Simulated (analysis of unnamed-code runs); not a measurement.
# Levels of V_Re–H in a monolayer of ReSe₂

A Re vacancy with one hydrogen atom (V_Re–H) in a single layer of ReSe₂, cut from the P1̄ crystal, in a cell of 48 atoms before the defect (PBEsol). None of the levels drawn is filled.

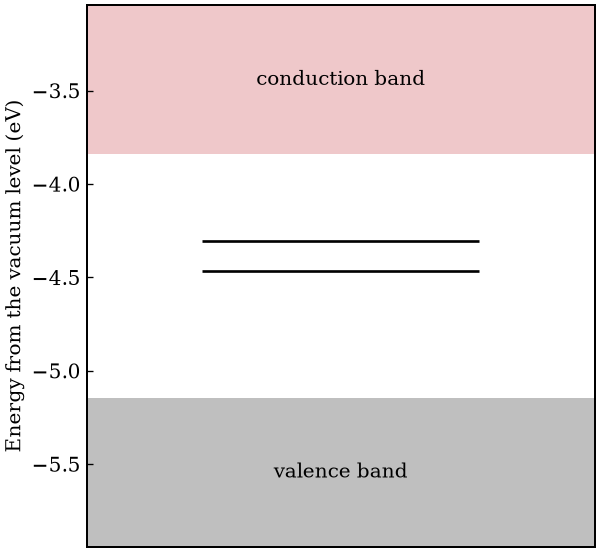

The host's gap runs from 5.14 to 3.84 eV below the vacuum, so it is 1.30 eV wide. Gaps by PBEsol fall short of measured ones as a rule, and spin–orbit coupling, left out here, shifts the band edges too. More than 0.15 eV from its edges the defect has no filled level, and two empty ones, 0.68 eV and 0.84 eV above the valence edge. The neutral defect costs 2.88 eV under Re-rich and 1.67 eV under Se-rich conditions, with H taken from the pure element. One more level (one filled) lies closer to the band edges and is left out, since in such a cell it can't be told from the host's. The layer was cut from the bulk crystal; whether it can stand alone isn't tested. These are one-particle levels of the neutral defect at the zone centre; they show where charge could go, not at which Fermi level the charge changes.

Unless a measurement is named, the values are calculated.

Measured cost of this study's runs, whether or not they are used above (cutoff 420 eV), all on 1 × NVIDIA GB200 (shared by up to 2 runs) with 32 threads of Arm Neoverse V2, shared host:

| run | level | formula | atoms | k-mesh | wall time |
| --- | --- | --- | --- | --- | --- |
| cell relaxation | PBEsol | ReSe2 | 12 | 6×6×1 | 10 s |
| SCF | PBEsol | ReSe2 | 48 | 2×2×1 | 2.1 s |
| relaxation of atoms | PBEsol | ReSe2 | 48 | 2×2×1 | 7.1 s |
| SCF and bands | PBEsol | ReSe2 | 12 | 4×4×1 | 7.3 s |
| relaxation of atoms | PBEsol | Re15HSe32 | 48 | 2×2×1 | 22 s |
| relaxation of atoms | PBEsol, spin-polarised | Re15HSe32 | 48 | 2×2×1 | 57 s |
| SCF | PBEsol | Re15HSe32 | 48 | 2×2×1 | 12 s |
| SCF and DOS | PBEsol, spin-polarised | Re15HSe32 | 48 | 2×2×1 | 28 s |
